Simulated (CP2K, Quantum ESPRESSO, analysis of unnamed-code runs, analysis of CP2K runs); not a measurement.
# Ba_F in BaF2 (Fm-3m): how far do the levels depend on the basis and the functional? (CP2K), part 2 of 2

We place the charge-transition levels of Ba_F in BaF2 (Fm-3m) with atom-centred orbitals, then repeat the energies at other levels of method to see what holds. Model: a cell of 96 host atoms with 1 F taken out and 1 Ba put in.

CP2K 2026.2; CP2K Gaussian and plane waves DFT, PBEsol, SR-DZVP basis, GTH potentials; charged supercells in a uniform background, point-charge correction with alignment at far sites; energies and band edges count from a defect-free reference that was run again at each level.

So far. Step 2 (Band edges): The gap at this level is 6.73 eV.

### Step 3. Relaxing each charge state (continued)

Level of this step: CP2K Gaussian and plane waves DFT, PBEsol, SR-DZVP basis, GTH potentials; relaxation of all atoms of a defect supercell at fixed charge in a uniform background (CP2K).

Relaxation path (22 of 33):

| step | energy less that of the first step (eV) |
| --- | --- |
| 0 | 0.0000 |
| 2 | -3.6870 |
| 3 | -3.8433 |
| 5 | -3.9934 |
| 6 | -4.0353 |
| 8 | -4.0719 |
| 9 | -4.0770 |
| 11 | -4.0852 |
| 12 | -4.0945 |
| 14 | -4.0975 |
| 15 | -4.0944 |
| 17 | -4.0960 |
| 18 | -4.0997 |
| 20 | -4.0915 |
| 21 | -4.1023 |
| 23 | -4.0963 |
| 24 | -4.0867 |
| 26 | -4.1023 |
| 27 | -4.1048 |
| 29 | -4.1063 |
| 30 | -4.1063 |
| 32 | -4.1067 |

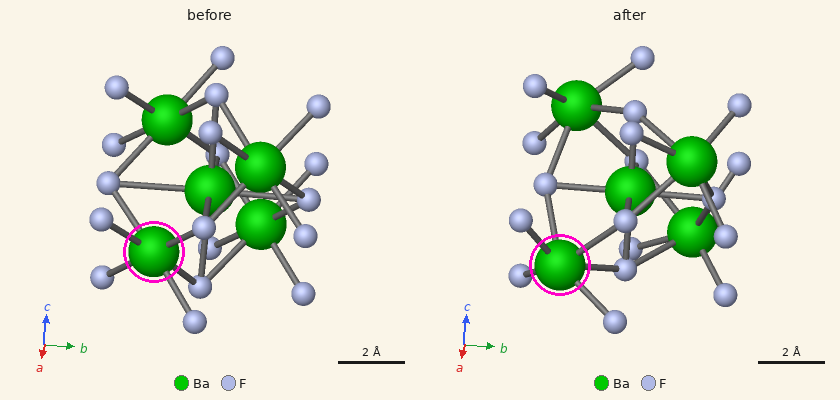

Before and after: the atoms that start within 5 Å of the centre. Ba50, which moves most, is ringed if it is among them.

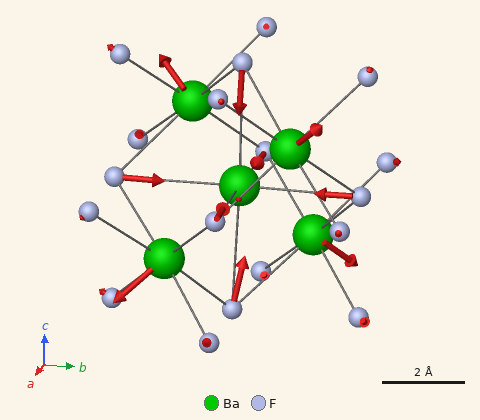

Displacements in the relaxation near the centre, exaggerated, the mean shift taken out; the longest in the cell stands for 0.62 Å.

The atoms that moved most (Å, the mean shift of all atoms taken out):

| atom | dx | dy | dz | length |
| --- | --- | --- | --- | --- |
| Ba50 | 0.330 | -0.392 | -0.356 | 0.624 |
| Ba27 | -0.357 | 0.347 | -0.366 | 0.618 |
| Ba16 | -0.344 | -0.382 | 0.299 | 0.595 |
| Ba85 | 0.306 | 0.338 | 0.338 | 0.568 |
| F20 | -0.004 | -0.019 | -0.567 | 0.567 |
| F8 | -0.089 | 0.098 | 0.545 | 0.561 |
| F7 | -0.018 | 0.508 | -0.007 | 0.509 |
| F6 | 0.505 | -0.007 | -0.012 | 0.505 |

Neighbours of Ba12 at the end:

```
atom  distance (Å)
 F31         2.561
  F8         2.570
  F6         2.573
  F7         2.605
 F54         2.611
 F20         2.614
Ba50         3.284
Ba16         3.289
Ba85         3.295
Ba27         3.320
```

Energies on the run's own zero. States near gap, by row:

```csv
spin,k,band,energy (eV),filled by count
both,0,380,1.994,1
both,0,381,2.003,1
both,0,382,2.028,1
both,0,383,2.031,1
both,0,384,2.036,1
both,0,385,8.457,0
both,0,386,8.549,0
both,0,387,8.568,0
both,0,388,8.576,0
```

The states that were run, at the zone centre alone, on 1 thread of AMD EPYC 9R45, shared host:

```csv
charge,moment (μB),outcome,structures computed,largest displacement of a host atom from its site (Å),lowest empty less highest filled level (eV)
0,1,crashed,-,-,-
+2,1,crashed,-,-,-
+3,0,converged,33,0.65,6.42
+1,0,converged,51,0.66,0.34
```

Against the host's sites the lattice moves most at charge +1 (0.66 Å); the smallest move among the states is 0.65 Å.

### Step 4. Corrections and levels

A charged cell interacts with its images and the background. The point-charge term, screened by the static dielectric constant, takes that out, and the potential far from the defect is aligned with the host's. Chemical potentials: Ba (bcc) and F (F2 molecule), run alike.

By state, in eV; the first energy still holds the atoms taken out or put in:

```csv
charge,moment (μB),"energy over the host, electrons at the valence top",point-charge term,potential shift at far sites,its spread,correction
+1,0,-30.425,0.201,0.166,0.206,0.366
+3,0,-43.754,1.805,0.090,0.216,2.075
```

Potentials at atomic sites for charge +1, some of the atoms; distances and the model charge refer to the site on which the defect was built:

```
atom  distance from that site (Å)  potential less the host's (eV)  point-charge model (eV)
 F31                        2.667                           0.144                   -0.274
Ba27                        3.282                          -0.237                   -0.154
 F58                        4.495                           0.022                   -0.027
 Ba4                        5.155                           0.177                    0.006
  F5                        5.371                           0.135                    0.027
Ba49                        6.832                           0.306                    0.069
Ba25                        6.875                           0.271                    0.070
 F19                        6.941                           0.423                    0.051
 F94                        7.569                           0.253                    0.074
Ba76                        8.075                           0.350                    0.098
 F42                        9.307                          -0.124                    0.098
```

Over the charge states the far sites scatter by a standard deviation of up to 0.22 eV about the model, a measure of how poorly the alignment is known.

Limit set by the element alone; other compounds of these elements are not counted. Chemical potentials from the elements' reference states: Ba 0.00 eV, F -5.94 eV. Formation energy by charge state (Ba-rich; gap 6.73 eV):

```
charge  at valence top (eV)  at conduction bottom (eV)  correction included (eV)
    +3               -11.50                       8.68                      2.08
    +1                 0.12                       6.85                      0.37
```

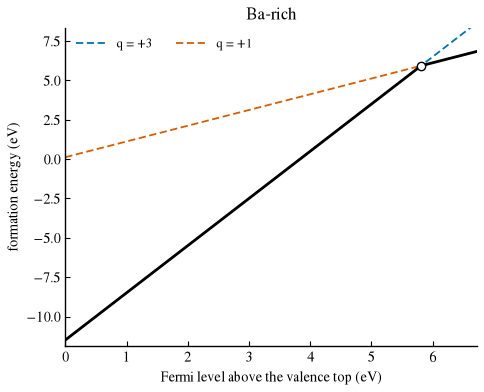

Formation energy against Fermi level; the thick line follows the lowest charge state and circles mark the transition levels.

Limit set by the element alone; other compounds of these elements are not counted. Chemical potentials from the elements' reference states: F 0.00 eV, Ba -11.88 eV. Formation energies (F-rich), with the Fermi level at the valence top and at the conduction bottom (gap 6.73 eV):

| charge | at valence top (eV) | at conduction bottom (eV) | correction included (eV) |
| --- | --- | --- | --- |
| +3 | 6.32 | 26.50 | 2.08 |
| +1 | 17.94 | 24.67 | 0.37 |

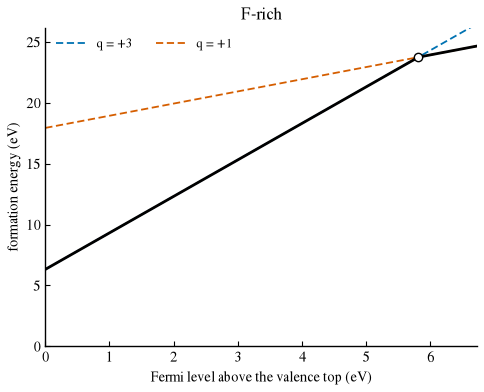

Formation energy against Fermi level; the thick line follows the lowest charge state and circles mark the transition levels.

So at this level: (+3/+1) at 5.81 eV (6.66 without the correction), in a gap of 6.73 eV. Before or after the correction (+3/+1) lies near a band edge or past it: the carrier may then sit in a band, where the correction doesn't apply, so this need not be the level of a bound state. Charge +2 was not obtained, so a level that spans it is only the mean of those that it hides. At the zone centre alone a defect band is sampled at one point, which in cells of this size can move these levels by tenths of an eV or more.

### Step 5. CP2K, HSE06, UZH-DZVP, ADMM, Γ

PBEsol makes the gap too small and spreads bound carriers. HSE06 mixes in exact exchange, which the auxiliary density matrix method (ADMM) makes affordable here, with the basis and potentials made for hybrids (UZH-DZVP); a short PBE run supplies the starting orbitals and screens the integrals. The structures are kept, so only the electrons respond.

Contents of defect.inp:

```
&GLOBAL
  PROJECT defect
  RUN_TYPE ENERGY
  PRINT_LEVEL LOW
&END GLOBAL
&FORCE_EVAL
  METHOD QS
  &DFT
    BASIS_SET_FILE_NAME BASIS_MOLOPT_UZH
    BASIS_SET_FILE_NAME BASIS_ADMM_UZH
    POTENTIAL_FILE_NAME POTENTIAL_UZH
    CHARGE 3
    &AUXILIARY_DENSITY_MATRIX_METHOD
      ADMM_TYPE ADMM2
      EXCH_CORRECTION_FUNC PBEX
    &END AUXILIARY_DENSITY_MATRIX_METHOD
    WFN_RESTART_FILE_NAME start-RESTART.wfn
    &MGRID
      CUTOFF 500
      REL_CUTOFF 45
      NGRIDS 5
    &END MGRID
    &QS
      METHOD GPW
      MIN_PAIR_LIST_RADIUS -1
      EPS_DEFAULT 1.0E-10
    &END QS
    &SCF
      SCF_GUESS RESTART
      EPS_SCF 1.0E-6
      MAX_SCF 16
      &OT ON
        MINIMIZER DIIS
        PRECONDITIONER FULL_SINGLE_INVERSE
        ENERGY_GAP 0.001
      &END OT
      &OUTER_SCF ON
        EPS_SCF 1.0E-6
        MAX_SCF 12
      &END OUTER_SCF
    &END SCF
    &XC
      &XC_FUNCTIONAL
        &HYB_GGA_XC_HSE06
        &END HYB_GGA_XC_HSE06
      &END XC_FUNCTIONAL
      &HF
        FRACTION 0.25
        &SCREENING
          EPS_SCHWARZ 1.0E-6
          SCREEN_ON_INITIAL_P T
        &END SCREENING
        &MEMORY
          MAX_MEMORY 1265
        &END MEMORY
        &INTERACTION_POTENTIAL
          POTENTIAL_TYPE SHORTRANGE
          OMEGA 0.11
        &END INTERACTION_POTENTIAL
      &END HF
    &END XC
    &PRINT
      &MULLIKEN ON
        &EACH
          QS_SCF 0
          GEO_OPT 0
          CELL_OPT 0
          MD 0
        &END EACH
        ADD_LAST NUMERIC
      &END MULLIKEN
      &MO_CUBES ON
        NHOMO 8
        NLUMO 5
        WRITE_CUBE F
        &EACH
          QS_SCF 0
          GEO_OPT 0
          CELL_OPT 0
          MD 0
        &END EACH
        ADD_LAST NUMERIC
      &END MO_CUBES
      &E_DENSITY_CUBE ON
        STRIDE 2 2 2
        &EACH
          QS_SCF 0
          GEO_OPT 0
          CELL_OPT 0
          MD 0
        &END EACH
        ADD_LAST NUMERIC
      &END E_DENSITY_CUBE
      &V_HARTREE_CUBE ON
        STRIDE 2 2 2
        &EACH
          QS_SCF 0
          GEO_OPT 0
          CELL_OPT 0
          MD 0
        &END EACH
        ADD_LAST NUMERIC
      &END V_HARTREE_CUBE
    &END PRINT
  &END DFT
  &SUBSYS
    &CELL
      A 12.4514616000 0.0000000000 0.0000000000
      B 0.0000000000 12.4514616000 0.0000000000
      C 0.0000000000 0.0000000000 12.4514616000
      PERIODIC XYZ
    &END CELL
    &COORD
      Ba  -0.0169280000 -0.0055080000 0.0051180000
      Ba  -0.0324660000 3.0892120000 3.0967250000
[... 4 atom lines left out ...]
      F   4.6985870000 2.0780700000 4.6412450000
      F   4.6365410000 4.7023500000 2.0759340000
[... 3 atom lines left out ...]
      Ba  4.6495610000 4.6830480000 4.6462050000
[... 7 atom lines left out ...]
      F   4.6384950000 4.6386210000 7.2602900000
[... 10 atom lines left out ...]
      F   4.6579690000 7.2442860000 4.6583320000
[... 22 atom lines left out ...]
      F   7.2600480000 4.7004060000 4.7016520000
[... 41 atom lines left out ...]
      F   10.8645050000 10.8620650000 10.9267510000
    &END COORD
    &KIND Ba
      BASIS_SET DZVP-MOLOPT-PBE0-GTH-q10
      POTENTIAL GTH-PBE0-q10
      BASIS_SET AUX_FIT admm-dz-q10
    &END KIND
    &KIND F
      BASIS_SET DZVP-MOLOPT-PBE0-GTH-q7
      POTENTIAL GTH-PBE0-q7
      BASIS_SET AUX_FIT admm-dz-q7
    &END KIND
    &PRINT
      &ATOMIC_COORDINATES ON
      &END ATOMIC_COORDINATES
      &CELL ON
      &END CELL
    &END PRINT
  &END SUBSYS
  &PRINT
    &FORCES ON
    &END FORCES
  &END PRINT
&END FORCE_EVAL
```

Contents of start.inp:

```
&GLOBAL
  PROJECT start
  RUN_TYPE ENERGY
  PRINT_LEVEL LOW
&END GLOBAL
&FORCE_EVAL
  METHOD QS
  &DFT
    BASIS_SET_FILE_NAME BASIS_MOLOPT_UZH
    BASIS_SET_FILE_NAME BASIS_ADMM_UZH
    POTENTIAL_FILE_NAME POTENTIAL_UZH
    CHARGE 3
    &MGRID
      CUTOFF 500
      REL_CUTOFF 45
      NGRIDS 5
    &END MGRID
    &QS
      METHOD GPW
      EPS_DEFAULT 1.0E-10
    &END QS
    &SCF
      SCF_GUESS ATOMIC
      EPS_SCF 1.0E-4
      MAX_SCF 16
      &OT ON
        MINIMIZER DIIS
        PRECONDITIONER FULL_ALL
        ENERGY_GAP 0.001
      &END OT
      &OUTER_SCF ON
        EPS_SCF 1.0E-4
        MAX_SCF 12
      &END OUTER_SCF
    &END SCF
    &XC
      &XC_FUNCTIONAL PBE
      &END XC_FUNCTIONAL
    &END XC
    &PRINT
      &MULLIKEN ON
        &EACH
          QS_SCF 0
          GEO_OPT 0
          CELL_OPT 0
          MD 0
        &END EACH
        ADD_LAST NUMERIC
      &END MULLIKEN
      &MO_CUBES ON
        NHOMO 8
        NLUMO 5
        WRITE_CUBE F
        &EACH
          QS_SCF 0
          GEO_OPT 0
          CELL_OPT 0
          MD 0
        &END EACH
        ADD_LAST NUMERIC
      &END MO_CUBES
    &END PRINT
  &END DFT
  &SUBSYS
    &CELL
      A 12.4514616000 0.0000000000 0.0000000000
      B 0.0000000000 12.4514616000 0.0000000000
      C 0.0000000000 0.0000000000 12.4514616000
      PERIODIC XYZ
    &END CELL
    &COORD
      Ba  -0.0169280000 -0.0055080000 0.0051180000
      Ba  -0.0324660000 3.0892120000 3.0967250000
[... 4 atom lines left out ...]
      F   4.6985870000 2.0780700000 4.6412450000
      F   4.6365410000 4.7023500000 2.0759340000
[... 3 atom lines left out ...]
      Ba  4.6495610000 4.6830480000 4.6462050000
[... 7 atom lines left out ...]
      F   4.6384950000 4.6386210000 7.2602900000
[... 10 atom lines left out ...]
      F   4.6579690000 7.2442860000 4.6583320000
[... 22 atom lines left out ...]
      F   7.2600480000 4.7004060000 4.7016520000
[... 41 atom lines left out ...]
      F   10.8645050000 10.8620650000 10.9267510000
    &END COORD
    &KIND Ba
      BASIS_SET DZVP-MOLOPT-PBE0-GTH-q10
      POTENTIAL GTH-PBE0-q10
    &END KIND
    &KIND F
      BASIS_SET DZVP-MOLOPT-PBE0-GTH-q7
      POTENTIAL GTH-PBE0-q7
    &END KIND
    &PRINT
      &ATOMIC_COORDINATES ON
      &END ATOMIC_COORDINATES
      &CELL ON
      &END CELL
    &END PRINT
  &END SUBSYS
  &PRINT
    &FORCES ON
    &END FORCES
  &END PRINT
&END FORCE_EVAL
```

Started as:

```console
> OMP_NUM_THREADS=1 cp2k.psmp -i start.inp -o start.out
> OMP_NUM_THREADS=1 cp2k.psmp -i defect.inp -o defect.out
```

Numbers of over 12 decimals in the logs are rounded to 6 here.

Output:

```text
CP2K| version string:                                       CP2K version 2026.2
 CP2K| Input file name                                                defect.inp

[...]
GLOBAL| Basis set file name                                    BASIS_MOLOPT_UZH
 GLOBAL| Potential file name                                       POTENTIAL_UZH
[...]
GLOBAL| Project name                                                     defect
 GLOBAL| Run type                                                         ENERGY
[...]
GLOBAL| Total number of message passing processes                             1
 GLOBAL| Number of threads for this process                                    1
[...]
CELL| Volume [angstrom^3]:                                          1930.460860
 CELL| Vector a [angstrom]:      12.451     0.000     0.000   |a| =    12.451462
 CELL| Vector b [angstrom]:       0.000    12.451     0.000   |b| =    12.451462
 CELL| Vector c [angstrom]:       0.000     0.000    12.451   |c| =    12.451462
 CELL| Angle (b,c), alpha [degree]:                                    90.000000
 CELL| Angle (a,c), beta  [degree]:                                    90.000000
 CELL| Angle (a,b), gamma [degree]:                                    90.000000
 CELL| Numerically orthorhombic:                                             YES
 CELL| Periodicity                                                           XYZ

[...]
TOTAL NUMBERS AND MAXIMUM NUMBERS

  Total number of            - Atomic kinds:                                   2
                             - Atoms:                                         96
                             - Shell sets:                                    96
[...]
Hartree-Fock Exchange energy:                               -78.797955

  Total energy:                                             -2373.583659

  outer SCF iter =    1 RMS gradient =   0.67E-06 energy =      -2373.5836590293
  outer SCF loop converged in   1 iterations or    8 steps

 The electron density is written in Cube    file format to the file:

 defect-ELECTRON_DENSITY-1_0.cube

 !-----------------------------------------------------------------------------!
                     Mulliken Population Analysis

 #  Atom  Element  Kind  Atomic population                           Net charge
       1     Ba       1          8.348179                              1.651821
       2     Ba       1          8.345844                              1.654156
       3     Ba       1          8.347771                              1.652229
[...]
95     F        2          7.807317                             -0.807317
      96     F        2          7.811205                             -0.811205
 # Total charge                            768.000000                  3.000000

 !-----------------------------------------------------------------------------!

  Eigenvalues of the occupied subspace spin            1
 ---------------------------------------------
      -0.93140751     -0.88842018     -0.88766935     -0.88715823
      -0.88589722     -0.86613225     -0.86344751     -0.86238495
      -0.86204548     -0.86190220     -0.86155625     -0.85972728
[...]
0.02316233      0.02386651      0.02400479      0.02420191
 Fermi Energy [eV] :    0.658567

  Using OT eigensolver for additional unoccupied orbitals spin            1
  Lowest Eigenvalues of the unoccupied subspace spin            1
 -----------------------------------------------------
 OT| Eigensolver reached convergence in 125 iterations
       0.30296811      0.30354411      0.30390344      0.32964611
       0.33309639

 HOMO - LUMO gap [eV] :    7.585614

 ENERGY| Total FORCE_EVAL ( QS ) energy [hartree]          -2373.583659
```

By state, in eV; the first energy still holds the atoms taken out or put in:

```csv
charge,moment (μB),"energy over the host, electrons at the valence top",point-charge term,potential shift at far sites,its spread,correction
+1,0,-31.760,0.201,0.134,0.217,0.335
+3,0,-47.626,1.805,0.114,0.216,2.148
```

Against the first level the gap goes from 6.73 to 8.66 eV, and the level that moves most, (+3/+1), from 5.81 to 7.03 eV; counted from the conduction bottom it moves by 0.72 eV, so it follows the conduction band more closely, by this count alone (no common zero is set between the two levels of method).

### Step 6. Side by side

Gap and levels in eV, each above its own valence top:

| level of method | gap | (+3/+1) | runs |
| --- | --- | --- | --- |
| CP2K, PBEsol, SR-DZVP, Γ | 6.73 | 5.81 | relaxations |
| CP2K, HSE06, UZH-DZVP, ADMM, Γ | 8.66 | 7.03 | single points |

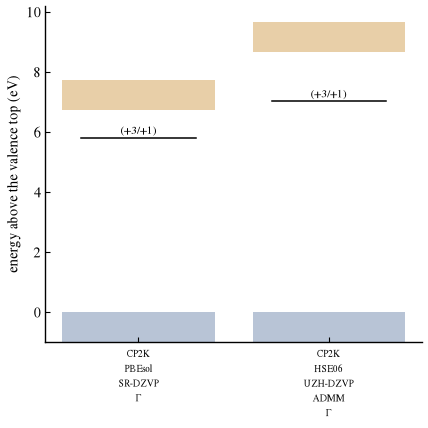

Transition levels between the valence band (below) and the conduction band (above), by level of method.

### Step 7. What came out

```json
{"gap of the host (CP2K, PBEsol)": "6.73 eV", "gap with HSE06": "8.66 eV", "level (plus 3/plus 1), CP2K, PBEsol, SR-DZVP, Γ": "5.81 eV above the valence top, near a band edge before or after the correction", "level (plus 3/plus 1), CP2K, HSE06, UZH-DZVP, ADMM, Γ": "7.03 eV above the valence top"}
```

In words: At the level trusted most (CP2K, HSE06, UZH-DZVP, ADMM, Γ) the charge changes at 7.03 eV (+3/+1) above the valence top, in a gap of 8.66 eV. Charge +2 was not obtained at that level, so a level that spans it is only the mean of the two that it hides, and no sign that this charge is unstable. HSE06, with its own basis and potentials, opens the gap by 1.94 eV, and the levels move by 1.22 eV against the valence top; a relaxation under the hybrid, not done here, would move them further. CP2K warns that the screened exchange reaches further than half the cell and that total energies may suffer; neither this nor the small auxiliary basis was tested against a larger cell or plane waves, so the hybrid's gap and levels are rough. Not obtained: charge 0 with moment 1 μB (crashed) and charge +2 with moment 1 μB (crashed). The formation energy turns negative for some Fermi levels (Ba-rich), which would push the Fermi level away from there. Only the charges +1 and +3 were placed; others may be stable too. With its standard share of exact exchange, a screened hybrid still makes the gap of so wide-gap an insulator too small, which bears on the distance of the levels from both edges. What this leaves open: sampling at the zone centre alone can move energies of charged and open-shell states by tenths of an eV or more in cells of this size; where a gas molecule sets a chemical potential or the host's formation energy, its binding is uncorrected; spin–orbit coupling, which can matter with heavy atoms, is left out.

[Logs are printed without paths, hosts, clocks, repeated set-up lines and the standing remarks that a program may print on its own settings, such as how far it seeks lower states.]

[Hosts, paths, dates, database ids (printed as entryN), source tags and the programs' standing remarks are cut or masked in the printed files.]

[For some hosts the program warned that the k-mesh of the response run may be too coarse for force constants and the static dielectric constant; such warnings are not shown here.]

[Charge tables in the logs are Mulliken or Hirshfeld populations, whose sizes and signs can differ; where basis functions stand at a vacancy, SIESTA counts their charge against the missing atom's valence.]

[In relaxation paths of CP2K, step 0 can be the structure after the first move, since the trajectory file begins there, and the last row can be the final structure solved once more.]

[This study's Quantum ESPRESSO runs used version 7.5.]
